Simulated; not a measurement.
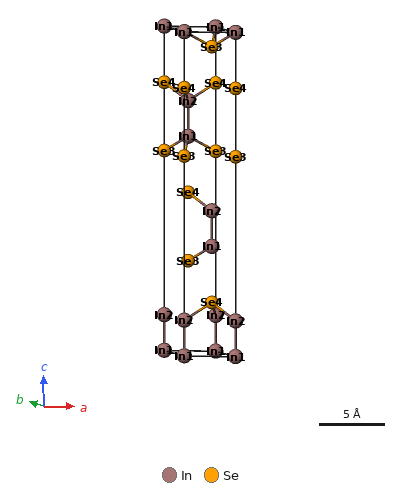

**Figure 1.** The input geometry (ball-and-stick view of the cell 3 times as large as that of the calculation, set on its symmetry axes, seen at an oblique angle; atoms are numbered from 1 in the order of the input). Near neighbours in the crystal (not all of them lie inside the picture): In has 1 In at 2.78 Å and 3 Se at 2.64 Å; Se has 3 In at 2.64 Å.

# Run report: InSe, phonon calculation (part 1 of 2)

InSe (R3m, 4 atoms in the cell), computed with DFT, PBEsol, PAW with the program's default frozen-core files, scalar-relativistic; harmonic phonons by finite displacements, no spin polarisation.

The structure derives from an entry of the Crystallography Open Database. It belongs to a series of runs on one base structure; here: zone-centre phonons by PAW. Figures and captions count atoms from 1; the log counts them from 0 in places.

## Input
```yaml
crystal:
  lattice:
    - [2.00470646606, 1.15741781783, 8.42680199929]
    - [-2.00470646606, 1.15741781783, 8.42680199929]
    - [0.0, -2.31483563565, 8.42680199929]
  atoms:
    - { symbol: In, position: [-0.000750799358, -0.000750799358, -0.000750799358] }
    - { symbol: In, position: [0.889411119412, 0.889411119412, 0.889411119412] }
    - { symbol: Se, position: [0.383092169303, 0.383092169303, 0.383092169303] }
    - { symbol: Se, position: [0.172247510644, 0.172247510644, 0.172247510644] }
kpoints:
  mp_grid: { grid: [10, 10, 10] }
scf:
  occupations: { method: fixed }
hamiltonian:
  xc: pbesol
  pseudopotentials: { kind: paw }
phonons:
  supercell: [1, 1, 1]
```

Run as:
```bash
dft run input.yaml --threads 1 --pin off --max-ram 3072MiB --backend cpu --events-out ev --progress --plain --runs-dir out
```

## Log
```
Engine: dft, x86_64-unknown-linux-gnu
Pseudopotentials: kind: paw
Pseudopotential: In, paw, valence charge 13, recommended cutoff 420 eV (normal), In.paw
Pseudopotential: Se, paw, valence charge 16, recommended cutoff 420 eV (normal), Se.paw
Functional definition: PBEsol
  exchange = pbesol_x
  correlation = pbesol_c
Crystal: 4 atoms, lattice volume = 117.315 Å³
Basis set: ecut = 420 eV, 2309 PW (Γ), exchange–correlation on 120×120×120 points (8 copies of the dense FFT grid, shifted against one another)
Bands: 35, of which v1, the nominal top of the filled ones, is band 29 counted from 1 (28 counted from 0)
Symmetry: 6 space group operations
k-points: 116 of 1000 (time reversal used)
Non-local potential: In, projectors of the file, l = 0: 2, l = 1: 2, l = 2: 2, l = 3: 2
Non-local potential: Se, projectors of the file, l = 0: 2, l = 1: 2, l = 2: 3, l = 3: 1
PAW form: soft (Blöchl's): semilocal exchange-correlation on the pseudo side does not see the compensation charge
PAW frozen core: In, regenerated for the run's functional, and the local potential with it (the file was generated under x = pbe(κ = 0.804, μ = 0.2195149727645171), c = pbe(β = 0.06672455060314922))
PAW frozen core: Se, regenerated for the run's functional, and the local potential with it (the file was generated under x = pbe(κ = 0.804, μ = 0.2195149727645171), c = pbe(β = 0.06672455060314922))
PAW one-centre angular grid: In, 590 points (default); XC on 64 Gauss nodes
PAW one-centre angular grid: Se, 590 points (default); XC on 64 Gauss nodes
Initial density: superposition of atomic densities (neutral atoms: chi_scale 0, normalization atom), corrected by the library's trained network
Initial wavefunctions: pseudopotential atomic-orbital guess
Functional: x = pbesol(κ = 0.804, μ = 0.12345679012345678), c = pbesol(β = 0.046)
SCF iter   1: F=—  HF=-21901.172236 eV  |F-HF|=—  |Δ(HF+E_count)|=         —  Δρ=4.18e-3  dr2=4.44e-2  ethr=1.77e-3  ⟨swp⟩=5.0  Hψ=14490  notcnv=0  defer=462
preconditioner: auto → Resta (q_TF=auto, 2.426 Å⁻¹)  ε∞=3.3  [insulator: Δε(μ)=0.353 eV  Ē_g=13.861 eV  n_scr=30 (ndim 8)  ℏωp=21.1 eV  f_vac=0.088  ε∞_Penn≈3.3]
SCF iter   2: F=—  HF=-21901.160756 eV  |F-HF|=—  |Δ(HF+E_count)|=   1.15e-2  Δρ=1.53e-3  dr2=2.89e-3  ethr=7.65e-5  ⟨swp⟩=2.0  Hψ=5322  notcnv=0  defer=464
SCF iter   3: F=—  HF=-21901.160360 eV  |F-HF|=—  |Δ(HF+E_count)|=   3.96e-4  Δρ=6.46e-4  dr2=5.93e-4  ethr=4.98e-6  ⟨swp⟩=2.0  Hψ=6362  notcnv=0  defer=464
SCF iter   4: F=—  HF=-21901.160428 eV  |F-HF|=—  |Δ(HF+E_count)|=   6.79e-5  Δρ=1.95e-4  dr2=5.62e-5  ethr=1.02e-6  ⟨swp⟩=2.0  Hψ=4877  notcnv=0  defer=464
SCF iter   5: F=—  HF=-21901.160463 eV  |F-HF|=—  |Δ(HF+E_count)|=   3.45e-5  Δρ=4.00e-5  dr2=2.16e-6  ethr=9.69e-8  ⟨swp⟩=2.0  Hψ=4970  notcnv=0  defer=148
SCF iter   6: F=—  HF=-21901.160479 eV  |F-HF|=—  |Δ(HF+E_count)|=   1.61e-5  Δρ=8.50e-6  dr2=1.11e-7  ethr=3.72e-9  ⟨swp⟩=2.0  Hψ=5040  notcnv=0  defer=134
SCF iter   7: F=—  HF=-21901.160479 eV  |F-HF|=—  |Δ(HF+E_count)|=   1.64e-7  Δρ=2.82e-6  dr2=9.94e-9  ethr=1.91e-10  ⟨swp⟩=2.0  Hψ=6130  notcnv=0  defer=134
SCF iter   8: F=—  HF=-21901.160479 eV  |F-HF|=—  |Δ(HF+E_count)|=   1.24e-8  Δρ=7.79e-7  dr2=1.08e-9  ethr=1.71e-11  ⟨swp⟩=2.0  Hψ=6728  notcnv=0  defer=134
SCF iter   9: F=—  HF=-21901.160479 eV  |F-HF|=—  |Δ(HF+E_count)|=   2.16e-9  Δρ=3.74e-7  dr2=2.90e-10  ethr=1.86e-12  ⟨swp⟩=2.0  Hψ=7290  notcnv=0  defer=134
SCF iter  10: F=-21901.160479 eV  HF=-21901.160479 eV  |F-HF|=1.82e-11  |Δ(HF+E_count)|=  2.91e-11  Δρ=1.14e-7  dr2=2.08e-11  ethr=1.00e-12  ⟨swp⟩=9.0  Hψ=21672  notcnv=0
SCF 1 converged in 10 iterations: F = -21901.160479 eV  dr2 = 2.08e-11
  greatest PAW one-centre occupation: 1.000 electrons in one spin orbital (limit 2), on the Se atom at site 3 (counted from 0), in its partial waves of l = 2
Symmetry: 2 space group operations
k-points: 282 of 1000 (time reversal used)
Initial density: handed on by an earlier stage of this run
Initial wavefunctions: those handed on with the density
iter 1 solved again at ethr=3.14e-8 eV; its pass at ethr=3.10e-3 eV (dr2=1.82e-5 eV) is discarded
SCF iter   1: F=—  HF=-21901.160454 eV  |F-HF|=—  |Δ(HF+E_count)|=         —  Δρ=1.14e-4  dr2=1.39e-5  ethr=3.14e-8  ⟨swp⟩=2.0  Hψ=39198  notcnv=0  defer=316
preconditioner: auto → Resta (q_TF=auto, 2.426 Å⁻¹)  ε∞=3.3  [insulator: Δε(μ)=0.365 eV  Ē_g=13.893 eV  n_scr=30 (ndim 8)  ℏωp=21.1 eV  f_vac=0.077  ε∞_Penn≈3.3]
SCF iter   2: F=—  HF=-21901.160449 eV  |F-HF|=—  |Δ(HF+E_count)|=   5.30e-6  Δρ=5.11e-5  dr2=2.33e-6  ethr=2.39e-8  ⟨swp⟩=2.0  Hψ=10924  notcnv=0  defer=316
SCF iter   3: F=—  HF=-21901.160462 eV  |F-HF|=—  |Δ(HF+E_count)|=   1.34e-5  Δρ=1.10e-5  dr2=2.00e-7  ethr=4.01e-9  ⟨swp⟩=2.0  Hψ=17732  notcnv=0  defer=316
SCF iter   4: F=—  HF=-21901.160462 eV  |F-HF|=—  |Δ(HF+E_count)|=   2.64e-9  Δρ=4.00e-6  dr2=3.10e-8  ethr=3.44e-10  ⟨swp⟩=2.0  Hψ=17168  notcnv=0  defer=316
SCF iter   5: F=—  HF=-21901.160462 eV  |F-HF|=—  |Δ(HF+E_count)|=   1.70e-9  Δρ=1.07e-6  dr2=1.64e-9  ethr=5.35e-11  ⟨swp⟩=2.0  Hψ=17168  notcnv=0  defer=316
SCF iter   6: F=—  HF=-21901.160462 eV  |F-HF|=—  |Δ(HF+E_count)|=  1.96e-10  Δρ=3.64e-7  dr2=2.28e-10  ethr=2.82e-12  ⟨swp⟩=2.0  Hψ=17732  notcnv=0  defer=316
SCF iter   7: F=—  HF=-21901.160462 eV  |F-HF|=—  |Δ(HF+E_count)|=  1.53e-10  Δρ=1.30e-7  dr2=2.69e-11  ethr=1.00e-12  ⟨swp⟩=2.0  Hψ=17724  notcnv=0  defer=316
SCF iter   8: F=-21901.160462 eV  HF=-21901.160462 eV  |F-HF|=0.00e0  |Δ(HF+E_count)|=  1.46e-11  Δρ=5.00e-8  dr2=3.58e-12  ethr=1.00e-12  ⟨swp⟩=5.9  Hψ=43863  notcnv=0
SCF 2 converged in 8 iterations: F = -21901.160462 eV  dr2 = 3.58e-12
iter 1 solved again at ethr=1.00e-12 eV; its pass at ethr=3.10e-3 eV (dr2=4.56e-10 eV) is discarded
SCF iter   1: F=—  HF=-21901.160461 eV  |F-HF|=—  |Δ(HF+E_count)|=         —  Δρ=1.10e-6  dr2=4.82e-10  ethr=1.00e-12  ⟨swp⟩=3.0  Hψ=40152  notcnv=0  defer=316
preconditioner: auto → Resta (q_TF=auto, 2.426 Å⁻¹)  ε∞=3.3  [insulator: Δε(μ)=0.366 eV  Ē_g=13.890 eV  n_scr=30 (ndim 8)  ℏωp=21.1 eV  f_vac=0.077  ε∞_Penn≈3.3]
SCF iter   2: F=—  HF=-21901.160460 eV  |F-HF|=—  |Δ(HF+E_count)|=   8.02e-7  Δρ=5.76e-7  dr2=1.17e-10  ethr=1.00e-12  ⟨swp⟩=2.0  Hψ=12098  notcnv=0  defer=316
SCF iter   3: F=—  HF=-21901.160460 eV  |F-HF|=—  |Δ(HF+E_count)|=  6.55e-11  Δρ=9.44e-8  dr2=1.67e-11  ethr=1.00e-12  ⟨swp⟩=1.1  Hψ=9580  notcnv=0  defer=316
SCF iter   4: F=-21901.160460 eV  HF=-21901.160460 eV  |F-HF|=1.09e-11  |Δ(HF+E_count)|=  3.64e-12  Δρ=3.31e-8  dr2=1.58e-12  ethr=1.00e-12  ⟨swp⟩=5.1  Hψ=37797  notcnv=0
SCF 3 converged in 4 iterations: F = -21901.160460 eV  dr2 = 1.58e-12
iter 1 solved again at ethr=3.10e-8 eV; its pass at ethr=3.10e-3 eV (dr2=1.80e-5 eV) is discarded
SCF iter   1: F=—  HF=-21901.160453 eV  |F-HF|=—  |Δ(HF+E_count)|=         —  Δρ=1.14e-4  dr2=1.38e-5  ethr=3.10e-8  ⟨swp⟩=2.0  Hψ=38634  notcnv=0  defer=316
preconditioner: auto → Resta (q_TF=auto, 2.426 Å⁻¹)  ε∞=3.3  [insulator: Δε(μ)=0.366 eV  Ē_g=13.891 eV  n_scr=30 (ndim 8)  ℏωp=21.1 eV  f_vac=0.077  ε∞_Penn≈3.3]
SCF iter   2: F=—  HF=-21901.160447 eV  |F-HF|=—  |Δ(HF+E_count)|=   5.48e-6  Δρ=5.11e-5  dr2=2.33e-6  ethr=2.38e-8  ⟨swp⟩=2.0  Hψ=10914  notcnv=0  defer=316
SCF iter   3: F=—  HF=-21901.160461 eV  |F-HF|=—  |Δ(HF+E_count)|=   1.36e-5  Δρ=1.10e-5  dr2=2.00e-7  ethr=4.01e-9  ⟨swp⟩=2.0  Hψ=17168  notcnv=0  defer=316
SCF iter   4: F=—  HF=-21901.160461 eV  |F-HF|=—  |Δ(HF+E_count)|=   3.19e-9  Δρ=3.99e-6  dr2=3.13e-8  ethr=3.44e-10  ⟨swp⟩=2.0  Hψ=17732  notcnv=0  defer=316
SCF iter   5: F=—  HF=-21901.160461 eV  |F-HF|=—  |Δ(HF+E_count)|=   1.79e-9  Δρ=1.07e-6  dr2=1.69e-9  ethr=5.39e-11  ⟨swp⟩=2.0  Hψ=17732  notcnv=0  defer=316
SCF iter   6: F=—  HF=-21901.160461 eV  |F-HF|=—  |Δ(HF+E_count)|=  2.07e-10  Δρ=3.65e-7  dr2=2.41e-10  ethr=2.92e-12  ⟨swp⟩=2.0  Hψ=17732  notcnv=0  defer=316
SCF iter   7: F=—  HF=-21901.160461 eV  |F-HF|=—  |Δ(HF+E_count)|=  1.64e-10  Δρ=1.30e-7  dr2=2.73e-11  ethr=1.00e-12  ⟨swp⟩=2.0  Hψ=17152  notcnv=0  defer=316
SCF iter   8: F=-21901.160461 eV  HF=-21901.160461 eV  |F-HF|=7.28e-12  |Δ(HF+E_count)|=    0.00e0  Δρ=5.12e-8  dr2=3.86e-12  ethr=1.00e-12  ⟨swp⟩=6.0  Hψ=43896  notcnv=0
SCF 4 converged in 8 iterations: F = -21901.160461 eV  dr2 = 3.86e-12
iter 1 solved again at ethr=1.00e-12 eV; its pass at ethr=3.10e-3 eV (dr2=5.78e-10 eV) is discarded
SCF iter   1: F=—  HF=-21901.160462 eV  |F-HF|=—  |Δ(HF+E_count)|=         —  Δρ=1.17e-6  dr2=6.45e-10  ethr=1.00e-12  ⟨swp⟩=3.0  Hψ=40536  notcnv=0  defer=316
SCF iter   2: F=—  HF=-21901.160462 eV  |F-HF|=—  |Δ(HF+E_count)|=   7.45e-7  Δρ=6.05e-7  dr2=1.49e-10  ethr=1.00e-12  ⟨swp⟩=2.0  Hψ=14249  notcnv=0  defer=316
SCF iter   3: F=—  HF=-21901.160462 eV  |F-HF|=—  |Δ(HF+E_count)|=  6.91e-11  Δρ=1.27e-7  dr2=2.07e-11  ethr=1.00e-12  ⟨swp⟩=1.2  Hψ=9614  notcnv=0  defer=316
SCF iter   4: F=-21901.160462 eV  HF=-21901.160462 eV  |F-HF|=0.00e0  |Δ(HF+E_count)|=  1.09e-11  Δρ=3.87e-8  dr2=2.71e-12  ethr=1.00e-12  ⟨swp⟩=5.2  Hψ=38835  notcnv=0
SCF 5 converged in 4 iterations: F = -21901.160462 eV  dr2 = 2.71e-12
iter 1 solved again at ethr=1.59e-8 eV; its pass at ethr=3.10e-3 eV (dr2=9.25e-6 eV) is discarded
```

Run time: the PBEsol phonon run behind this took 9.5 min on one thread of Intel Xeon Platinum 8375C (Ice Lake), with a peak memory of 1.3 GiB. The host was shared with other jobs. The program was a development build.
